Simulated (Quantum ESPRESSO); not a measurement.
**Strain and the band edges of GaN**

What does a small strain do to the gap and valleys of GaN? The cell was relaxed beforehand at this level; its volume lies 3.5 % under that of the starting entry.

Program: Quantum ESPRESSO 7.5. Level of theory: DFT LDA, scalar-relativistic, plane waves, PseudoDojo norm-conserving pseudopotentials. Results are calculated unless marked as measured.

## 1. Starting point

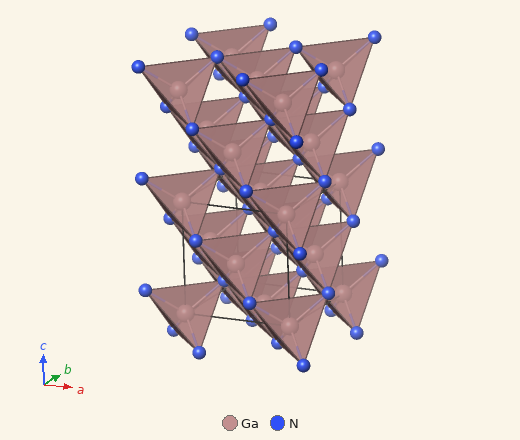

The cell as given, slightly off an axis (gallium pink, nitrogen blue). 1×1×2 cells are drawn. This picture shows the conventional cell, with its axes. Some periodic images of atoms are drawn too.

## 2. Ground state

The self-consistent density of the unstrained cell, on which its band runs build.

Input file scf.in:

```
&CONTROL
  calculation = 'scf'
  prefix      = 'x'
  outdir      = './tmp'
  pseudo_dir  = './pseudo'
  tprnfor     = .true.
  tstress     = .true.
/
&SYSTEM
  ibrav       = 0
  nat         = 2
  ntyp        = 2
  ecutwfc     = 84.0
  occupations = 'fixed'
  nbnd        = 11
/
&ELECTRONS
  conv_thr         = 1.0d-12
  mixing_beta      = 0.7
  electron_maxstep = 100
/
ATOMIC_SPECIES
 Ga     69.7230  Ga.upf
 N      14.0070  N.upf
CELL_PARAMETERS angstrom
     0.000000000    2.226519994    2.226519994
     2.226519994    0.000000000    2.226519994
     2.226519994    2.226519994    0.000000000
ATOMIC_POSITIONS crystal
 Ga     0.000000000   0.000000000   0.000000000
 N      0.750000000   0.750000000   0.750000000
K_POINTS automatic
 10 10 10 0 0 0
```

Command:

```
> OMP_NUM_THREADS=1 mpirun -n 4 pw.x -nk 4 -in scf.in > scf.out
```

The program printed:

```text
Program PWSCF v.7.5

     This program is part of the open-source Quantum ESPRESSO suite
     for quantum simulation of materials; please cite
         "P. Giannozzi et al., J. Phys.:Condens. Matter 21 395502 (2009);
         "P. Giannozzi et al., J. Phys.:Condens. Matter 29 465901 (2017);
         "P. Giannozzi et al., J. Chem. Phys. 152 154105 (2020);
     in publications or presentations arising from this work. More details at

     Message from routine setup:
[...]
Total force =     0.000000     Total SCF correction =     0.000000

     Computing stress (Cartesian axis) and pressure

          total   stress  (Ry/bohr**3)                   (kbar)     P=       -0.06
  -0.00000042   0.00000000   0.00000000           -0.06        0.00        0.00
   0.00000000  -0.00000042   0.00000000            0.00       -0.06        0.00
   0.00000000   0.00000000  -0.00000042            0.00        0.00       -0.06

     Writing all to output data dir ./tmp/x.save/ :
     XML data file, charge density, pseudopotentials, collected wavefunctions

   JOB DONE.
[key lines of the parts left out:]
!    total energy              =    -173.54946359 Ry
convergence has been achieved in  14 iterations
```

The job ended after 7.1 s (4 MPI ranks of Arm Neoverse V1, shared host; peak memory 0.08 GiB).

Numbers from this step:

* free energy: -2361.2607 eV
* energy per atom: -1180.6304 eV
* volume per atom: 11.04 Å³
* pressure: -0.006000 GPa
* gap on the ground-state mesh: 2.009 eV

At this level the gap is 2.01 eV on the k-mesh of the self-consistent run, which can miss the band edges.

## 3. Curvature at the band edges

The curvature is taken from levels at small steps around each extremum, in 13 directions and at two step lengths.

Input file bands.in:

```
&CONTROL
  verbosity = 'high'
  calculation = 'bands'
  prefix      = 'x'
  outdir      = './tmp'
  pseudo_dir  = './pseudo'
/
&SYSTEM
  nbnd = 17
  ibrav       = 0
  nat         = 2
  ntyp        = 2
  ecutwfc     = 84.0
  occupations = 'fixed'
/
&ELECTRONS
  diago_full_acc = .true.
  diago_thr_init = 1.0d-9
  conv_thr         = 1.0d-12
  mixing_beta      = 0.7
  electron_maxstep = 100
/
ATOMIC_SPECIES
 Ga     69.7230  Ga.upf
 N      14.0070  N.upf
CELL_PARAMETERS angstrom
     0.000000000    2.226519994    2.226519994
     2.226519994    0.000000000    2.226519994
     2.226519994    2.226519994    0.000000000
ATOMIC_POSITIONS crystal
 Ga     0.000000000   0.000000000   0.000000000
 N      0.750000000   0.750000000   0.750000000
K_POINTS crystal
 106
   0.000000000  0.000000000  0.000000000 1
   0.000000000  0.002834893  0.002834893 1
   0.002834893  0.000000000  0.002834893 1
   0.002834893  0.002834893  0.000000000 1
   0.002004572  0.002004572  0.004009145 1
  -0.002004572  0.002004572  0.000000000 1
   0.002004572  0.004009145  0.002004572 1
  -0.002004572  0.000000000  0.002004572 1
      [... 98 more points cut here ...]
```

Command:

```
> OMP_NUM_THREADS=1 mpirun -n 4 pw.x -nk 4 -in bands.in > bands.out
```

The program printed:

```text
[banner, memory and clock lines left out]
Program PWSCF v.7.5

     Atomic positions and unit cell read from directory:
     ./tmp/x.save/

     Message from routine setup:
     using ibrav=0 with symmetry is DISCOURAGED, use correct ibrav instead

     G-vector sticks info

     bravais-lattice index     =            0
     lattice parameter (alat)  =       5.9503  a.u.
     unit-cell volume          =     148.9726 (a.u.)^3
     number of atoms/cell      =            2
     number of atomic types    =            2
     number of electrons       =        18.00
[...]
k = 0.0040-0.0000 0.0000 (  1917 PWs)   bands (ev):

    -5.2859  -2.8733  -2.8733  -2.8733  -2.5254  -2.5254  10.8135  10.8145
[...]
29.7750

          k =-0.0000 0.0040 0.0000 (  1917 PWs)   bands (ev):

[...]
29.7750

          k = 0.0000-0.0000 0.0040 (  1917 PWs)   bands (ev):

[...]
29.7750

     [... levels at further points cut ...]
          k = 0.0087-0.0087-0.0087 (  1917 PWs)   bands (ev):

    -5.2841  -2.8731  -2.8731  -2.8728  -2.5254  -2.5254  10.7920  10.8130
    10.8130  12.8429  21.1912  21.2033  21.2033  28.6113  29.7199  29.7199
    29.7648

     XML data file, pseudopotentials, collected wavefunctions
```

The job ended after 9.6 s (4 MPI ranks; peak memory 0.09 GiB; 38 s of CPU time).

This step gave:

* gap: 2.009 eV
* least direct gap at the extrema: 2.009 eV

Principal masses from central differences at 0.008 and 0.03 1/Å; none where several bands meet, where no mass tensor could be fitted or where the gap at the point is too small for a parabola; 0.04 and 0.08 1/Å away from Γ, extrapolated to zero step, since the plane-wave count jumps with k. Band extrema:

| band | point | k1 | k2 | k3 | valleys in the zone | degeneracy | E - E_VBM (eV) | direct gap there (eV) | m1 (m_e) | m2 (m_e) | m3 (m_e) | DOS mass of one valley (m_e) | conductivity mass (m_e) | non-parabolicity (1/eV) |
| --- | --- | --- | --- | --- | --- | --- | --- | --- | --- | --- | --- | --- | --- | --- |
| conduction | Γ | 0 | 0 | 0 | 1 | 1 | 2.009 | 2.009 | 0.181 | 0.181 | 0.181 | 0.181 | 0.181 | - |
| valence | Γ | 0 | 0 | 0 | 1 | 3 | 0 | 2.009 | - | - | - | - | - | - |

The refined gap is 2.009 eV, within a few meV of the value on the ground-state mesh. The valence top is threefold here, which spin–orbit coupling would split.

## 4. Ground state of the strained cell: uniform, +1 %

Uniform scaling of the cell gives the volume potentials and the stiffness against it.

The cell differs from the one that the last finished run ended in (a 3.149 → 3.180 Å, b 3.149 → 3.180 Å, c 3.149 → 3.180 Å).

Edit scf.in of step 2 so:

```diff
@@ -17,3 +17,3 @@
 &ELECTRONS
-  conv_thr         = 1.0d-12
+  conv_thr         = 1.0d-10
   mixing_beta      = 0.7
@@ -25,5 +25,5 @@
 CELL_PARAMETERS angstrom
-     0.000000000    2.226519994    2.226519994
-     2.226519994    0.000000000    2.226519994
-     2.226519994    2.226519994    0.000000000
+     0.000000000    2.248785194    2.248785194
+     2.248785194    0.000000000    2.248785194
+     2.248785194    2.248785194    0.000000000
 ATOMIC_POSITIONS crystal
@@ -32,2 +32,2 @@
 K_POINTS automatic
- 10 10 10 0 0 0
+ 8 8 8 0 0 0
```

Command:

```
> OMP_NUM_THREADS=1 mpirun -n 4 pw.x -nk 4 -in scf.in > scf.out
```

The program printed:

```text
[banner, memory and clock lines left out]
Program PWSCF v.7.5

     Message from routine setup:
     using ibrav=0 with symmetry is DISCOURAGED, use correct ibrav instead

     G-vector sticks info

     bravais-lattice index     =            0
     lattice parameter (alat)  =       6.0098  a.u.
     unit-cell volume          =     153.4866 (a.u.)^3
     number of atoms/cell      =            2
     number of atomic types    =            2
     number of electrons       =        18.00
[...]
atom    2 type  2   force =     0.00000000   -0.00000000    0.00000000

     Total force =     0.000000     Total SCF correction =     0.000000

     Computing stress (Cartesian axis) and pressure

          total   stress  (Ry/bohr**3)                   (kbar)     P=      -56.87
  -0.00038658  -0.00000000  -0.00000000          -56.87       -0.00       -0.00
  -0.00000000  -0.00038658  -0.00000000           -0.00      -56.87       -0.00
  -0.00000000  -0.00000000  -0.00038658           -0.00       -0.00      -56.87

     XML data file, charge density, pseudopotentials, collected wavefunctions
[key lines of the parts left out:]
!    total energy              =    -173.54854238 Ry
convergence has been achieved in  11 iterations
```

It took 4.3 s on 4 MPI ranks; peak memory 0.27 GiB.

The run ends at a pressure of -5.69 GPa.

## 5. Strained cell: uniform, +1 %

The levels at the band extrema in this cell.

Input file bands.in:

```
&CONTROL
  verbosity = 'high'
  calculation = 'bands'
  prefix      = 'x'
  outdir      = './tmp'
  pseudo_dir  = './pseudo'
/
&SYSTEM
  nbnd = 17
  ibrav       = 0
  nat         = 2
  ntyp        = 2
  ecutwfc     = 84.0
  occupations = 'fixed'
/
&ELECTRONS
  diago_full_acc = .true.
  diago_thr_init = 1.0d-9
  conv_thr         = 1.0d-10
  mixing_beta      = 0.7
  electron_maxstep = 100
/
ATOMIC_SPECIES
 Ga     69.7230  Ga.upf
 N      14.0070  N.upf
CELL_PARAMETERS angstrom
     0.000000000    2.248785194    2.248785194
     2.248785194    0.000000000    2.248785194
     2.248785194    2.248785194    0.000000000
ATOMIC_POSITIONS crystal
 Ga     0.000000000   0.000000000   0.000000000
 N      0.750000000   0.750000000   0.750000000
K_POINTS crystal
 2
   0.000000000  0.000000000  0.000000000 1
   0.000000000  0.000000000  0.000000000 1
```

Command:

```
> OMP_NUM_THREADS=1 mpirun -n 4 pw.x -nk 4 -in bands.in > bands.out
```

The program printed:

```text
[banner, memory and clock lines left out]
Program PWSCF v.7.5

     Atomic positions and unit cell read from directory:
     ./tmp/x.save/

     Message from routine setup:
     using ibrav=0 with symmetry is DISCOURAGED, use correct ibrav instead

     Message from routine divide_et_impera:
     suboptimal parallelization: some nodes have no k-points

     G-vector sticks info

     bravais-lattice index     =            0
     lattice parameter (alat)  =       6.0098  a.u.
     unit-cell volume          =     153.4866 (a.u.)^3
     number of atoms/cell      =            2
[...]
Davidson diagonalization with overlap

     Computing kpt #:     1  of     1 on this pool

     ethr =  1.00E-09,  avg # of iterations = 34.0

     End of band structure calculation

          k = 0.0000 0.0000 0.0000 (  1989 PWs)   bands (ev):

    -5.5149  -3.3238  -3.3238  -3.3238  -3.0070  -3.0070  10.3238  10.3238
    10.3238  12.1348  20.5188  20.5188  20.5188  27.7083  29.0565  29.0565
    29.0565

          k = 0.0000 0.0000 0.0000 (  1989 PWs)   bands (ev):

    -5.5149  -3.3238  -3.3238  -3.3238  -3.0070  -3.0070  10.3238  10.3238
    10.3238  12.1348  20.5188  20.5188  20.5188  27.7083  29.0565  29.0565
    29.0565

     XML data file, pseudopotentials, collected wavefunctions
```

The job ended after 1.1 s (4 MPI ranks; peak memory 0.27 GiB).

From the highest filled level of the list; bands 1 to 9 are filled. Levels at the listed points:

| k1 | k2 | k3 | band 7 (eV) | band 8 (eV) | band 9 (eV) | band 10 (eV) | band 11 (eV) | band 12 (eV) |
| --- | --- | --- | --- | --- | --- | --- | --- | --- |
| 0 | 0 | 0 | 0 | 0 | 0 | 1.811 | 10.2 | 10.2 |
| 0 | 0 | 0 | 0 | 0 | 0 | 1.811 | 10.2 | 10.2 |

## 6. Ground state of the strained cell: uniform, -1 %

The same strain reversed: the difference of the two runs gives the linear term.

The cell differs from the one that the last finished run ended in (a 3.180 → 3.117 Å, b 3.180 → 3.117 Å, c 3.180 → 3.117 Å).

Edit scf.in of step 4 so:

```diff
@@ -25,5 +25,5 @@
 CELL_PARAMETERS angstrom
-     0.000000000    2.248785194    2.248785194
-     2.248785194    0.000000000    2.248785194
-     2.248785194    2.248785194    0.000000000
+     0.000000000    2.204254794    2.204254794
+     2.204254794    0.000000000    2.204254794
+     2.204254794    2.204254794    0.000000000
 ATOMIC_POSITIONS crystal
```

Command:

```
> OMP_NUM_THREADS=1 mpirun -n 4 pw.x -nk 4 -in scf.in > scf.out
```

The program printed:

```text
[banner, memory and clock lines left out]
Program PWSCF v.7.5

     Message from routine setup:
     using ibrav=0 with symmetry is DISCOURAGED, use correct ibrav instead

     G-vector sticks info

     bravais-lattice index     =            0
     lattice parameter (alat)  =       5.8908  a.u.
     unit-cell volume          =     144.5480 (a.u.)^3
     number of atoms/cell      =            2
     number of atomic types    =            2
     number of electrons       =        18.00
[...]
atom    2 type  2   force =     0.00000000    0.00000000   -0.00000000

     Total force =     0.000000     Total SCF correction =     0.000000

     Computing stress (Cartesian axis) and pressure

          total   stress  (Ry/bohr**3)                   (kbar)     P=       65.15
   0.00044290   0.00000000   0.00000000           65.15        0.00        0.00
   0.00000000   0.00044290  -0.00000000            0.00       65.15       -0.00
   0.00000000  -0.00000000   0.00044290            0.00       -0.00       65.15

     XML data file, charge density, pseudopotentials, collected wavefunctions
[key lines of the parts left out:]
!    total energy              =    -173.54847830 Ry
convergence has been achieved in  12 iterations
```

Wall time 4.5 s (4 MPI ranks); peak memory 0.27 GiB; 18 s of CPU time.

The run ends at a pressure of 6.52 GPa.

## 7. Strained cell: uniform, -1 %

Edit bands.in of step 5 so:

```diff
@@ -26,5 +26,5 @@
 CELL_PARAMETERS angstrom
-     0.000000000    2.248785194    2.248785194
-     2.248785194    0.000000000    2.248785194
-     2.248785194    2.248785194    0.000000000
+     0.000000000    2.204254794    2.204254794
+     2.204254794    0.000000000    2.204254794
+     2.204254794    2.204254794    0.000000000
 ATOMIC_POSITIONS crystal
```

Command:

```
> OMP_NUM_THREADS=1 mpirun -n 4 pw.x -nk 4 -in bands.in > bands.out
```

The program printed:

```text
[banner, memory and clock lines left out]
Program PWSCF v.7.5

     Atomic positions and unit cell read from directory:
     ./tmp/x.save/

     Message from routine setup:
     using ibrav=0 with symmetry is DISCOURAGED, use correct ibrav instead

     Message from routine divide_et_impera:
     suboptimal parallelization: some nodes have no k-points

     G-vector sticks info

     bravais-lattice index     =            0
     lattice parameter (alat)  =       5.8908  a.u.
     unit-cell volume          =     144.5480 (a.u.)^3
     number of atoms/cell      =            2
[...]
Davidson diagonalization with overlap

     Computing kpt #:     1  of     1 on this pool

     ethr =  1.00E-09,  avg # of iterations = 30.0

     End of band structure calculation

          k = 0.0000 0.0000 0.0000 (  1893 PWs)   bands (ev):

    -5.0477  -2.4113  -2.4113  -2.4113  -2.0294  -2.0294  11.3280  11.3280
    11.3280  13.5371  21.9065  21.9065  21.9065  29.5179  30.5169  30.5169
    30.5169

          k = 0.0000 0.0000 0.0000 (  1893 PWs)   bands (ev):

    -5.0477  -2.4113  -2.4113  -2.4113  -2.0294  -2.0294  11.3280  11.3280
    11.3280  13.5371  21.9065  21.9065  21.9065  29.5179  30.5169  30.5169
    30.5169

     XML data file, pseudopotentials, collected wavefunctions
```

It took 1.1 s on 4 MPI ranks; peak memory 0.27 GiB; 4.2 s of CPU time.

From the highest filled level of the list; bands 1 to 9 are filled. Levels at the listed points:

| k1 | k2 | k3 | band 7 (eV) | band 8 (eV) | band 9 (eV) | band 10 (eV) | band 11 (eV) | band 12 (eV) |
| --- | --- | --- | --- | --- | --- | --- | --- | --- |
| 0 | 0 | 0 | 0 | 0 | 0 | 2.209 | 10.58 | 10.58 |
| 0 | 0 | 0 | 0 | 0 | 0 | 2.209 | 10.58 | 10.58 |

## 8. Ground state of the strained cell: along z, +1 %

A stretch along z lowers the symmetry: it can split degenerate edges and shift valleys on the z axis against those on x and y.

The cell differs from the one that the last finished run ended in (a 3.117 → 3.165 Å, b 3.117 → 3.165 Å, c 3.117 → 3.149 Å, γ 60.0 → 59.7°).

Edit scf.in of step 6 so:

```diff
@@ -25,5 +25,5 @@
 CELL_PARAMETERS angstrom
-     0.000000000    2.204254794    2.204254794
-     2.204254794    0.000000000    2.204254794
-     2.204254794    2.204254794    0.000000000
+     0.000000000    2.226519994    2.248785194
+     2.226519994    0.000000000    2.248785194
+     2.226519994    2.226519994    0.000000000
 ATOMIC_POSITIONS crystal
```

Command:

```
> OMP_NUM_THREADS=1 mpirun -n 4 pw.x -nk 4 -in scf.in > scf.out
```

The program printed:

```text
[banner, memory and clock lines left out]
Program PWSCF v.7.5

     Message from routine setup:
     using ibrav=0 with symmetry is DISCOURAGED, use correct ibrav instead

     G-vector sticks info

     bravais-lattice index     =            0
     lattice parameter (alat)  =       5.9801  a.u.
     unit-cell volume          =     150.4623 (a.u.)^3
     number of atoms/cell      =            2
     number of atomic types    =            2
     number of electrons       =        18.00
[...]
atom    2 type  2   force =     0.00000000    0.00000000    0.00000000

     Total force =     0.000000     Total SCF correction =     0.000000

     Computing stress (Cartesian axis) and pressure

          total   stress  (Ry/bohr**3)                   (kbar)     P=      -19.97
  -0.00010539  -0.00000000  -0.00000000          -15.50       -0.00       -0.00
   0.00000000  -0.00010539  -0.00000000            0.00      -15.50       -0.00
   0.00000000  -0.00000000  -0.00019653            0.00       -0.00      -28.91

     XML data file, charge density, pseudopotentials, collected wavefunctions
[key lines of the parts left out:]
!    total energy              =    -173.54928942 Ry
convergence has been achieved in  12 iterations
```

Wall time 7.5 s (4 MPI ranks); peak memory 0.27 GiB.

The run ends at a pressure of -2.00 GPa.

## 9. Strained cell: along z, +1 %

Edit bands.in of step 7 so:

```diff
@@ -26,5 +26,5 @@
 CELL_PARAMETERS angstrom
-     0.000000000    2.204254794    2.204254794
-     2.204254794    0.000000000    2.204254794
-     2.204254794    2.204254794    0.000000000
+     0.000000000    2.226519994    2.248785194
+     2.226519994    0.000000000    2.248785194
+     2.226519994    2.226519994    0.000000000
 ATOMIC_POSITIONS crystal
```

Command:

```
> OMP_NUM_THREADS=1 mpirun -n 4 pw.x -nk 4 -in bands.in > bands.out
```

The program printed:

```text
[banner, memory and clock lines left out]
Program PWSCF v.7.5

     Atomic positions and unit cell read from directory:
     ./tmp/x.save/

     Message from routine setup:
     using ibrav=0 with symmetry is DISCOURAGED, use correct ibrav instead

     Message from routine divide_et_impera:
     suboptimal parallelization: some nodes have no k-points

     G-vector sticks info

     bravais-lattice index     =            0
     lattice parameter (alat)  =       5.9801  a.u.
     unit-cell volume          =     150.4623 (a.u.)^3
     number of atoms/cell      =            2
[...]
Davidson diagonalization with overlap

     Computing kpt #:     1  of     1 on this pool

     ethr =  1.00E-09,  avg # of iterations = 40.0

     End of band structure calculation

          k = 0.0000 0.0000 0.0000 (  1941 PWs)   bands (ev):

    -5.3625  -3.0306  -3.0213  -3.0213  -2.6892  -2.6854  10.6174  10.6660
    10.6660  12.5925  20.9631  20.9631  20.9900  28.3024  29.3126  29.6461
    29.6461

          k = 0.0000 0.0000 0.0000 (  1941 PWs)   bands (ev):

    -5.3625  -3.0306  -3.0213  -3.0213  -2.6892  -2.6854  10.6174  10.6660
    10.6660  12.5925  20.9631  20.9631  20.9900  28.3024  29.3126  29.6461
    29.6461

     XML data file, pseudopotentials, collected wavefunctions
```

Wall time 1.2 s (4 MPI ranks); peak memory 0.27 GiB.

From the highest filled level of the list; bands 1 to 9 are filled. Levels at the listed points:

| k1 | k2 | k3 | band 7 (eV) | band 8 (eV) | band 9 (eV) | band 10 (eV) | band 11 (eV) | band 12 (eV) |
| --- | --- | --- | --- | --- | --- | --- | --- | --- |
| 0 | 0 | 0 | -0.0485 | 0 | 0 | 1.927 | 10.3 | 10.3 |
| 0 | 0 | 0 | -0.0485 | 0 | 0 | 1.927 | 10.3 | 10.3 |

[end of part 1 of 2]

[Launcher and loader lines and one remark on files are left out of these logs.]

[Logs are printed without paths, hosts, clocks, repeated set-up lines and the standing remarks that a program may print on its own settings, such as how far it seeks lower states.]

[Hosts, paths, dates, database ids (printed as entryN), source tags and the programs' standing remarks are cut or masked in the printed files.]
